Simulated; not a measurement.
# Formation energy of Pt_Al in Al₂O₃

Pt on an Al site (Pt_Al) in Al₂O₃ (R3̄c), in a supercell of 80 atoms. The energies are PBEsol results of an electronic-structure code. Formation energies are given with chemical potentials of the pure elements. For Al that is the Al-rich limit. Other conditions shift all charge states alike, by an amount that depends on the compounds of Pt too. The solid line is the lowest formation energy, dotted lines continue each charge state, and the slope is the charge.

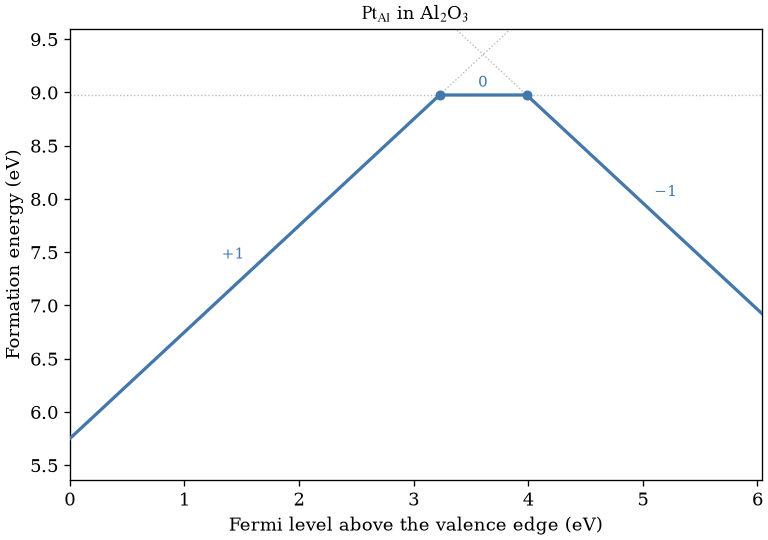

As the Fermi level rises through the gap, the lowest state goes +1 → 0 → −1. The transition levels are ε(+1/0) = 3.23 eV and ε(0/−1) = 3.99 eV above the valence edge.

Charge states from +1 to −1 were run. Charged states carry corrections for the periodic images and the potential's zero, of up to 0.59 eV. The gap of 6.04 eV is that of PBEsol, which is as a rule too small; with a hybrid functional levels can move by an eV or more too. Pt is taken from the pure element. If one of its compounds is more stable under these conditions, the defect costs more, by the same amount in every charge state.

Values given without a source come from calculations.

Wall times in the study that this comes from, which may hold more runs than are used here, all on 4 threads of Arm Neoverse V1, shared host:

| run | level | formula | atoms | charge | k-mesh | cutoff | runs | wall time |
| --- | --- | --- | --- | --- | --- | --- | --- | --- |
| relaxation of atoms | PBEsol | Al31PtO48 | 80 | -1 | 1×1×1 | 420 eV | 1 | 2.2 min |
| relaxation of atoms | PBEsol, spin-polarised | Al31PtO48 | 80 | 0 | 1×1×1 | 420 eV | 1 | 2.8 min |
| relaxation of atoms | PBEsol | Al31PtO48 | 80 | +1 | 1×1×1 | 420 eV | 1 | 47 s |
| relaxation of atoms | PBEsol, spin-polarised | Al31PtO48 | 80 | +1 | 1×1×1 | 420 eV | 1 | 3.6 min |
| relaxation of atoms | PBEsol, spin-polarised | Al31PtO48 | 80 | -1 | 1×1×1 | 420 eV | 1 | 1.9 min |
| relaxation of atoms and bands | PBEsol | Al2O3 | 10 | 0 | 2×2×2 | 420 eV | 1 | 2.7 s |
| SCF, from a saved state | PBEsol | Al31PtO48 | 80 | -1 | 2×2×2 | 420 eV | 1 | 64 s |
| SCF, from a saved state | PBEsol, spin-polarised | Al31PtO48 | 80 | 0 | 2×2×2 | 420 eV | 4 | 84 s to 2.9 min each |
| SCF and fields at the nuclei, from a saved state | PBEsol, spin-polarised | Al31PtO48 | 80 | 0 | 2×2×2 | 420 eV | 1 | 2.1 min |
| SCF, from a saved state | PBEsol | Al31PtO48 | 80 | +1 | 2×2×2 | 420 eV | 1 | 36 s |
| SCF and fields at the nuclei, from a saved state | PBEsol, spin-polarised | Al31PtO48 | 80 | +1 | 2×2×2 | 420 eV | 1 | 2.3 min |
| SCF and fields at the nuclei, from a saved state | PBEsol, spin-polarised | Al31PtO48 | 80 | -1 | 2×2×2 | 420 eV | 1 | 77 s |
| SCF and bands | PBEsol | Al2O3 | 10 | 0 | 4×4×4 | 420 eV | 1 | 2.9 s |
| place-levels (post-processing) | PBEsol | Al31PtO48 | 80 | 0 | – | – | 1 | 0.64 s |

Each time is that of one step. Some steps read the files of earlier runs, which need not all be listed here.
